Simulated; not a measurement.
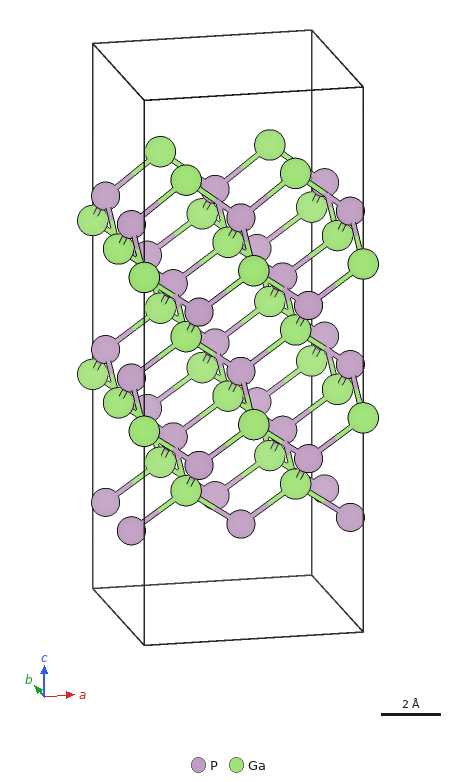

*The structure (ball-and-stick view of the 2 × 2 repeat of the cell, with the vacuum cut short, seen slightly off an axis).*

Near neighbours in the crystal (not all of them lie inside the picture): P has 2 Ga at 2.32 Å; Ga has 4 P at 2.32 to 2.38 Å; P has 4 Ga at 2.34 to 2.41 Å; Ga has 2 P at 2.41 Å.

# GaP: single-point calculation

The run: single-point calculation of GaP (slab, 10 atoms in the cell). Method and program: DFT, PBEsol, plane waves, PAW, no spin polarisation.

The structure derives from an entry of the Crystallography Open Database. Some settings of this run were made unusual or wrong on purpose.

### Input file
```yaml
crystal:
  lattice:
    - [3.8455650076, 0.0, 0.0]
    - [0.0, 3.8455650076, 0.0]
    - [0.0, 0.0, 27.2365129247]
  atoms:
    - { symbol: P, position: [0.0, 0.5, 0.2762863486] }
    - { symbol: Ga, position: [0.5, 0.5, 0.3240295994] }
    - { symbol: P, position: [0.5, 0.0, 0.3754948386] }
    - { symbol: Ga, position: [0.0, 0.0, 0.4241437213] }
    - { symbol: P, position: [0.0, 0.5, 0.4748667098] }
    - { symbol: Ga, position: [0.5, 0.5, 0.52428465] }
    - { symbol: P, position: [0.5, 0.0, 0.5747036866] }
    - { symbol: Ga, position: [0.0, 0.0, 0.6241084739] }
    - { symbol: P, position: [0.0, 0.5, 0.6743267686] }
    - { symbol: Ga, position: [0.5, 0.5, 0.7277552033] }
basis:
  ecutwfc: "80 eV"
kpoints:
  mp_grid: { grid: [7, 7, 1] }
hamiltonian:
  xc: pbesol
scf:
  occupations: { method: gaussian, width: 0.05 }
  max_iter: 60
output:
  forces: true
  eigenvalues: true
efield:
  axis: 3
  dipole_correction: true
  ramp_width: 0.04
```

Machine: 1 thread of Intel Xeon (Sapphire Rapids), 32 GiB of memory available, shared host.

Launched with:
```bash
dft run input.yaml --threads 1 --pin off --max-ram 2560MiB --backend cpu --events-out ev --progress --plain --runs-dir out
```

### Log
```
Warning: basis.ecutwfc = 80 eV is below the records' recommended 420 eV, and the density's cutoff is lower with it unless basis.ecutrho_ratio is high enough to keep the records' density cutoff: compare with a run at a higher cutoff
Engine: dft, x86_64-unknown-linux-gnu
Pseudopotentials: kind: paw
Pseudopotential: P, paw, valence charge 5, recommended cutoff 420 eV (normal), P.paw
Pseudopotential: Ga, paw, valence charge 13, recommended cutoff 420 eV (normal), Ga.paw
Functional definition: PBEsol
  exchange = pbesol_x
  correlation = pbesol_c
Crystal: 10 atoms, lattice volume = 402.784 Å³
Basis set: ecut = 80 eV, 619 PW (Γ), exchange–correlation on 24×24×160 points (8 copies of the dense FFT grid, shifted against one another)
Bands: 55, of which v1, the nominal top of the filled ones, is band 45 counted from 1 (44 counted from 0)
Symmetry: 4 space group operations
Space group: Pmm2 (ITA 25), of the structure as read, at distance tolerance 7.4e-5 Å
k-points: 16 of 49
Non-local potential: P, projectors of the file, l = 0: 2, l = 1: 2, l = 2: 2
Non-local potential: Ga, projectors of the file, l = 0: 2, l = 1: 2, l = 2: 3, l = 3: 1
PAW form: soft (Blöchl's): semilocal exchange-correlation on the pseudo side does not see the compensation charge
PAW frozen core: P, regenerated for the run's functional, and the local potential with it (the file was generated under x = pbe(κ = 0.804, μ = 0.2195149727645171), c = pbe(β = 0.06672455060314922))
PAW frozen core: Ga, regenerated for the run's functional, and the local potential with it (the file was generated under x = pbe(κ = 0.804, μ = 0.2195149727645171), c = pbe(β = 0.06672455060314922))
PAW one-centre angular grid: P, 110 points (default); XC on 64 Gauss nodes
PAW one-centre angular grid: Ga, 590 points (default); XC on 64 Gauss nodes
Initial density: superposition of atomic densities (neutral atoms: chi_scale 0, normalization atom), corrected by the library's trained network
Initial wavefunctions: pseudopotential atomic-orbital guess
Functional: x = pbesol(κ = 0.804, μ = 0.12345679012345678), c = pbesol(β = 0.046)
SCF iter   1: F=—  HF=-21650.760658 eV  |F-HF|=—  |Δ(HF+E_count)|=         —  Δρ=8.37e-1  dr2=1.62e3  ethr=1.77e-3  p=0.016 e·Å  D=7.11e-3 V/Å  ΔV_dip=-0.19 eV  dr2_dipole=1.79e0  V_vac-E_F(+/−)=2.90/3.19 eV  ⟨swp⟩=6.3  Hψ=3727  notcnv=0  defer=16
efield: sawtooth ramp at fractional position 0.9820 (placed from the atoms, in the widest stretch of the axis that holds none; the zero of the levels goes with the place), width 0.0400; the density the first Hamiltonian is built on has a dipole p = 0.016 e·Å; the dipole correction subtracts the counter field D = 7.11e-3 V/Å, which shifts the + side's vacuum level by -0.19 eV against the − side's; the planar-averaged density in the ramp window peaks in size at 1.5e-2 e/Å³
preconditioner: auto → LDOS  [insulator: Δε(μ)=0.091 eV  Ē_g=7.429 eV  σ=0.050 eV  W_gap=0.77  n_scr=62 (ndim 8)  ℏωp=17.6 eV  f_vac=0.426  D(μ)=2.76/eV (n_scr^D=8)  ε∞_Penn≈6.6  β→1.0]
SCF iter   2: F=—  HF=-20850.005380 eV  |F-HF|=—  |Δ(HF+E_count)|=    8.01e2  Δρ=2.37e-1  dr2=5.06e2  ethr=1.77e-3  p=-1.353 e·Å  D=-6.08e-1 V/Å  ΔV_dip=16.55 eV  dr2_dipole=2.26e2  V_vac-E_F(+/−)=36.51/20.83 eV  ⟨swp⟩=18.1  Hψ=6838  notcnv=0  defer=77
SCF iter   3: F=—  HF=-20755.731506 eV  |F-HF|=—  |Δ(HF+E_count)|=    9.43e1  Δρ=8.65e-2  dr2=1.13e2  ethr=1.77e-3  p=-0.882 e·Å  D=-3.96e-1 V/Å  ΔV_dip=10.80 eV  dr2_dipole=3.42e1  V_vac-E_F(+/−)=25.18/14.60 eV  ⟨swp⟩=12.1  Hψ=5121  notcnv=0  defer=72
SCF iter   4: F=—  HF=-20743.631975 eV  |F-HF|=—  |Δ(HF+E_count)|=    1.21e1  Δρ=2.60e-2  dr2=8.52e0  ethr=1.77e-3  p=-0.891 e·Å  D=-4.00e-1 V/Å  ΔV_dip=10.90 eV  dr2_dipole=2.78e0  V_vac-E_F(+/−)=23.83/13.16 eV  ⟨swp⟩=10.8  Hψ=3776  notcnv=0  defer=58
SCF iter   5: F=—  HF=-20742.747688 eV  |F-HF|=—  |Δ(HF+E_count)|=   8.84e-1  Δρ=1.03e-2  dr2=2.59e0  ethr=1.77e-3  p=-0.792 e·Å  D=-3.56e-1 V/Å  ΔV_dip=9.69 eV  dr2_dipole=1.09e0  V_vac-E_F(+/−)=22.85/13.36 eV  ⟨swp⟩=7.2  Hψ=2016  notcnv=0  defer=47
SCF iter   6: F=—  HF=-20742.796374 eV  |F-HF|=—  |Δ(HF+E_count)|=   4.87e-2  Δρ=1.07e-2  dr2=5.00e0  ethr=1.77e-3  p=-0.736 e·Å  D=-3.31e-1 V/Å  ΔV_dip=9.00 eV  dr2_dipole=3.47e0  V_vac-E_F(+/−)=22.05/13.23 eV  ⟨swp⟩=5.9  Hψ=1449  notcnv=0  defer=48  recentre
SCF iter   7: F=—  HF=-20742.608007 eV  |F-HF|=—  |Δ(HF+E_count)|=   1.88e-1  Δρ=4.94e-3  dr2=9.00e-1  ethr=1.77e-3  p=-0.743 e·Å  D=-3.34e-1 V/Å  ΔV_dip=9.09 eV  dr2_dipole=7.08e-1  V_vac-E_F(+/−)=22.13/13.23 eV  ⟨swp⟩=4.1  Hψ=1386  notcnv=0  defer=46
SCF iter   8: F=—  HF=-20742.618447 eV  |F-HF|=—  |Δ(HF+E_count)|=   1.04e-2  Δρ=2.09e-3  dr2=1.98e-1  ethr=1.00e-3  p=-0.746 e·Å  D=-3.35e-1 V/Å  ΔV_dip=9.13 eV  dr2_dipole=1.25e-1  V_vac-E_F(+/−)=22.12/13.18 eV  ⟨swp⟩=2.3  Hψ=1090  notcnv=0  defer=44
SCF iter   9: F=—  HF=-20742.630051 eV  |F-HF|=—  |Δ(HF+E_count)|=   1.16e-2  Δρ=1.42e-3  dr2=1.19e-1  ethr=2.20e-4  p=-0.739 e·Å  D=-3.32e-1 V/Å  ΔV_dip=9.04 eV  dr2_dipole=7.05e-2  V_vac-E_F(+/−)=22.07/13.22 eV  ⟨swp⟩=3.5  Hψ=1263  notcnv=0  defer=43
SCF iter  10: F=—  HF=-20742.630699 eV  |F-HF|=—  |Δ(HF+E_count)|=   6.48e-4  Δρ=6.70e-4  dr2=1.72e-2  ethr=1.33e-4  p=-0.732 e·Å  D=-3.29e-1 V/Å  ΔV_dip=8.96 eV  dr2_dipole=6.74e-3  V_vac-E_F(+/−)=22.02/13.24 eV  ⟨swp⟩=1.6  Hψ=889  notcnv=0  defer=43
SCF iter  11: F=—  HF=-20742.630443 eV  |F-HF|=—  |Δ(HF+E_count)|=   2.56e-4  Δρ=1.38e-4  dr2=3.00e-4  ethr=1.92e-5  p=-0.731 e·Å  D=-3.28e-1 V/Å  ΔV_dip=8.94 eV  dr2_dipole=5.77e-5  V_vac-E_F(+/−)=22.00/13.24 eV  ⟨swp⟩=2.6  Hψ=1106  notcnv=0  defer=43
SCF iter  12: F=—  HF=-20742.630427 eV  |F-HF|=—  |Δ(HF+E_count)|=   1.55e-5  Δρ=6.12e-5  dr2=6.19e-5  ethr=3.33e-7  p=-0.731 e·Å  D=-3.28e-1 V/Å  ΔV_dip=8.94 eV  dr2_dipole=2.27e-6  V_vac-E_F(+/−)=22.00/13.24 eV  ⟨swp⟩=3.0  Hψ=1391  notcnv=0  defer=43
SCF iter  13: F=—  HF=-20742.513789 eV  |F-HF|=—  |Δ(HF+E_count)|=   1.17e-1  Δρ=1.22e-4  dr2=1.26e-3  ethr=6.87e-8  p=-0.731 e·Å  D=-3.28e-1 V/Å  ΔV_dip=8.94 eV  dr2_dipole=1.12e-3  V_vac-E_F(+/−)=22.00/13.24 eV  ⟨swp⟩=3.6  Hψ=1915  notcnv=0  defer=43
SCF iter  14: F=—  HF=-20742.513777 eV  |F-HF|=—  |Δ(HF+E_count)|=   1.19e-5  Δρ=3.61e-5  dr2=1.65e-5  ethr=6.87e-8  p=-0.731 e·Å  D=-3.29e-1 V/Å  ΔV_dip=8.95 eV  dr2_dipole=9.36e-6  V_vac-E_F(+/−)=22.00/13.24 eV  ⟨swp⟩=2.0  Hψ=859  notcnv=0  defer=43
SCF iter  15: F=—  HF=-20742.513781 eV  |F-HF|=—  |Δ(HF+E_count)|=   3.62e-6  Δρ=7.33e-5  dr2=4.56e-4  ethr=1.83e-8  p=-0.732 e·Å  D=-3.29e-1 V/Å  ΔV_dip=8.96 eV  dr2_dipole=3.84e-4  V_vac-E_F(+/−)=22.01/13.24 eV  ⟨swp⟩=3.2  Hψ=1537  notcnv=0  defer=43  recentre
SCF iter  16: F=—  HF=-20742.513777 eV  |F-HF|=—  |Δ(HF+E_count)|=   3.50e-6  Δρ=1.21e-5  dr2=8.67e-6  ethr=1.83e-8  p=-0.732 e·Å  D=-3.29e-1 V/Å  ΔV_dip=8.96 eV  dr2_dipole=6.01e-6  V_vac-E_F(+/−)=22.01/13.24 eV  ⟨swp⟩=2.1  Hψ=1076  notcnv=0  defer=43
SCF iter  17: F=—  HF=-20742.513778 eV  |F-HF|=—  |Δ(HF+E_count)|=   2.55e-7  Δρ=8.09e-6  dr2=3.66e-6  ethr=9.63e-9  p=-0.732 e·Å  D=-3.29e-1 V/Å  ΔV_dip=8.96 eV  dr2_dipole=2.69e-6  V_vac-E_F(+/−)=22.01/13.24 eV  ⟨swp⟩=1.9  Hψ=962  notcnv=0  defer=43
SCF iter  18: F=-20742.513778 eV  HF=-20742.513778 eV  |F-HF|=2.39e-8  |Δ(HF+E_count)|=   9.82e-9  Δρ=2.67e-6  dr2=4.28e-8  ethr=1.11e-10  p=-0.732 e·Å  D=-3.29e-1 V/Å  ΔV_dip=8.96 eV  dr2_dipole=1.84e-10  V_vac-E_F(+/−)=22.01/13.24 eV  ⟨swp⟩=19.1  Hψ=5825  notcnv=0
WARN: efield: at this solve's end the planar-averaged density reaches 9.43e-3 e/Å³ inside the ramp window [0.9453, 0.0587] (bound 1e-5 e/Å³), and -6.54e-3 e/Å³ on another of its planes; by the running means of the window's planes the mean density over a ramp is at most 4.54e-3 e/Å³, which is held to the bound (the quickstart, § The vacuum guard, A window that rings); the window's nearer edge stands 5.93 Å from this solve's nearest atom along the axis. Its work functions, free energy, forces, stress, dipole, levels and responses can be off, and this figure does not tell by how much. The cell may have no vacuum along `efield.axis`. A short vacuum, a low `basis.ecutwfc` or `basis.ecutrho_ratio` and negative occupations (`scf.occupations.method`) can put density there. See the manual's quickstart, § The vacuum guard
SCF 1 converged in 18 iterations: F = -20742.513778 eV  dr2 = 4.28e-8
  greatest PAW one-centre occupation: 1.110 electrons in one spin orbital (limit 2), on the Ga atom at site 1 (counted from 0), in its partial waves of l = 2
```

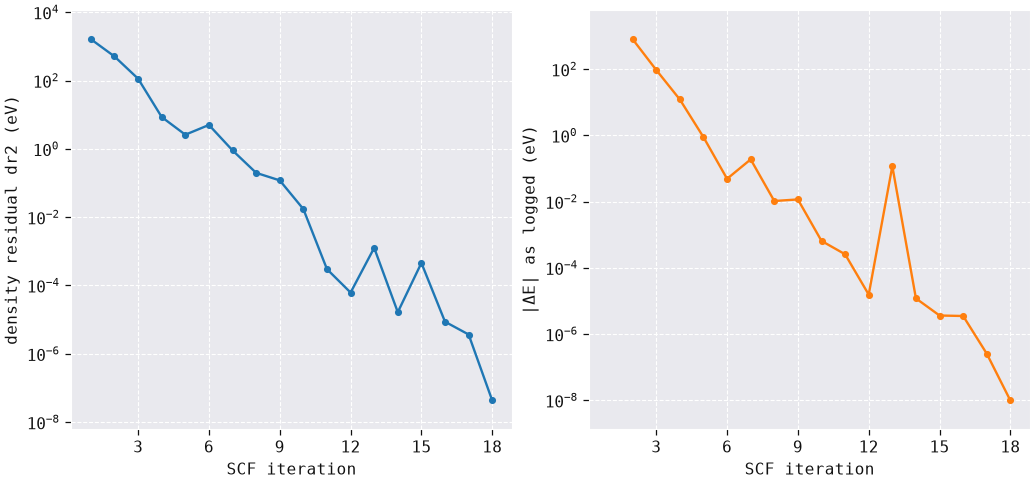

*Convergence of the self-consistent field: density residual dr2 and size of the energy change against the SCF iteration.*

The residual falls unevenly and jumps up by a factor of two or more 2 times on the way down.

```
SCF converged after 18 iterations
Free energy (F): -20742.513778 eV
Harris-Foulkes:  -20742.513778 eV  (|F-HF|=2.39e-8)
Internal energy: -20742.503360 eV  (E = F + TS)
E sigma→0 (E₀):  -20742.508569 eV
Entropy (-TS):   -0.010418 eV (-1.042 meV/atom)
Fermi energy:    -5.712478 eV
Dipole field:    D = -0.328815 V/Å  (p = -0.731917 e·Å, saw-weighted, corrected)
Work function:   Φ+ = 22.0106 eV (in doubt: plateau slope 4.8e-1 eV/Å)   Φ− = 13.2383 eV (in doubt: plateau slope 3.2e-1 eV/Å)
Levels:          The Fermi level and band energies are counted from a zero that moves with the ramp; work functions are not
Vacuum region:   at the solve's end the planar-averaged density reaches 9.43e-3 e/Å³ inside the ramp window [0.9453, 0.0587] (bound 1e-5 e/Å³), and -6.54e-3 e/Å³ on another of its planes; by the running means of the window's planes the mean density over a ramp is at most 4.54e-3 e/Å³, which is held to the bound (the quickstart, § The vacuum guard, A window that rings)
--- Per-component energies (eV) ---
  E_band       = -1942.028303
  E_kinetic    = 1933.637907
  E_local      = -63810.766402  (includes V_loc(G=0)·N_el)
  E_nonlocal   = 1722.451990
  E_hartree    = 30362.656231
  E_xc         = -963.820081
  E_vxc        = -989.713408  (∫ρ·V_xc dr)
  E_paw        = -11786.541674  (= ΣΔE_a)
  E_vpaw       = -1483.686342  (= ΣTr[D̂ρ^β])
  E_aug_tail   = -46.768450  (compensation charges beyond the density's cutoff)
  E_efield     = 0.120333  (sawtooth field / dipole correction)
  E_vefield    = 7.519049  (∫n·V_field dr)
  E_ewald      = 21841.981418
  E_core_change = 4.545369  (= ΣΔE_core)
  E_smearing   = -0.010418  (= −TS)
  E_closure    = -0.000000  (closes the sum)
  Σ components = -20742.513778   (vs F -20742.513778, Δ=0.00e0)
--- Forces (eV/Å), atoms counted from 1 ---
  atom   1  P      0.00000000     0.00000000     7.31321469
  atom   2  Ga     0.00000000     0.00000000     8.36789116
  atom   3  P      0.00000000     0.00000000     0.93017483
  atom   4  Ga     0.00000000     0.00000000     0.62632536
  atom   5  P      0.00000000     0.00000000     0.13645892
  atom   6  Ga     0.00000000     0.00000000    -0.82908502
  atom   7  P      0.00000000     0.00000000     0.09717238
  atom   8  Ga     0.00000000     0.00000000    -2.49889820
  atom   9  P      0.00000000     0.00000000     0.11222994
  atom  10  Ga     0.00000000     0.00000000   -14.05801474
  max |Σ_I F_I| component: 1.97e-1 eV/Å
--- Band table (eV; the first three rows and the last of 16) ---
  k-point 0: bands = ["-33.9207", "-33.8932", "-33.3914", "-33.1070", "-29.9483", "-29.3843", "-29.2815", "-28.8279", "-28.3412", "-26.3048", "-26.2274", "-25.8722", "-25.6298", "-25.2833", "-25.1289", "-25.1193", "-25.0365", "-24.9964", "-24.8891", "-24.6317", "-23.7972", "-21.2454", "-20.9768", "-20.9005", "-20.2630", "-19.3790", "-19.0491", "-18.6795", "-18.3622", "-17.8667", "-12.3019", "-11.5565", "-10.5654", "-9.3390", "-8.5076", "-8.3189", "-8.0461", "-7.9718", "-7.7628", "-7.3895", "-7.1168", "-6.8101", "-6.5169", "-5.9220", "-5.7782", "-4.5446", "-4.1875", "-3.8210", "-3.7417", "-3.3020", "-2.8582", "-2.7640", "-2.5638", "-2.3941", "-2.1120"]
  k-point 1: bands = ["-35.5035", "-34.3016", "-33.7370", "-33.6228", "-33.2641", "-32.8824", "-31.0909", "-30.3785", "-30.1249", "-29.5740", "-28.7404", "-28.6912", "-28.5266", "-28.2326", "-27.4894", "-26.7169", "-26.3002", "-25.9519", "-25.9143", "-25.6449", "-25.4611", "-25.3147", "-25.1150", "-24.7787", "-22.1285", "-19.2989", "-19.0011", "-18.6809", "-18.3840", "-17.9303", "-12.2561", "-11.7244", "-10.9309", "-9.9274", "-8.9787", "-8.5489", "-8.4467", "-8.0174", "-7.9631", "-7.4484", "-7.1859", "-6.8604", "-6.2132", "-6.0070", "-5.9315", "-4.9696", "-4.5179", "-3.9165", "-3.6984", "-3.3274", "-2.9113", "-2.2625", "-2.0903", "-1.9184", "-1.6297"]
  k-point 2: bands = ["-37.2403", "-36.2763", "-34.7323", "-33.6572", "-32.7537", "-32.4627", "-32.2164", "-31.5466", "-31.1795", "-31.0611", "-30.1499", "-29.9750", "-29.8520", "-28.5606", "-28.5529", "-28.2058", "-28.0932", "-27.5879", "-27.4166", "-27.3288", "-26.9389", "-26.7256", "-26.4530", "-25.8137", "-25.7373", "-19.0471", "-18.8017", "-18.5769", "-18.3817", "-17.9782", "-12.2268", "-11.9202", "-11.4281", "-10.8617", "-10.2707", "-8.9005", "-8.2166", "-8.0927", "-7.7985", "-7.3478", "-7.3215", "-6.9005", "-6.5108", "-6.0674", "-5.8762", "-5.5832", "-5.1707", "-4.1001", "-3.8226", "-3.3934", "-3.2186", "-2.3201", "-1.1927", "-1.1792", "-0.9842"]
  k-point 15: bands = ["-37.3655", "-36.5125", "-36.3713", "-36.0739", "-35.1477", "-34.4796", "-33.8350", "-33.5601", "-32.8242", "-31.9198", "-31.6917", "-30.4664", "-29.4644", "-28.3826", "-27.7154", "-27.1649", "-26.2423", "-25.3635", "-25.1522", "-24.2862", "-23.2509", "-23.1009", "-22.5382", "-22.2152", "-21.9329", "-18.3748", "-18.3147", "-18.2142", "-18.0522", "-17.6998", "-12.4788", "-12.2993", "-12.2118", "-12.1603", "-11.4810", "-9.0587", "-8.9988", "-8.7179", "-8.6339", "-8.5281", "-8.4135", "-8.2375", "-7.7360", "-6.6876", "-5.9455", "-5.7149", "-5.0560", "-2.6335", "-2.5445", "-2.3673", "-2.2462", "-1.9617", "-1.8190", "-1.2993", "-1.0595"]
```

### Outcome

| quantity | value |
| --- | --- |
| outcome | converged |
| electrons treated | 90 |
| free energy | −20742.5138 eV |
| Fermi energy | −5.712 eV |
| gap on the k-point mesh | none (metallic) |
| largest force (length of the vector) | 14.058 eV/Å |
| wall time | 7.2 s |
| peak memory | 0.34 GiB |

### What went wrong

A setting was made wrong on purpose: a cutoff far too low (`basis.ecutwfc`). The plane-wave basis is far from complete, so energies, forces and above all the stress are wrong. The run converged all the same; its numbers are those of the faulty input and shouldn't be used. Notes on the run: the cutoff is below the recommended one; the density in the vacuum is higher than it should be, so vacuum levels may be off.
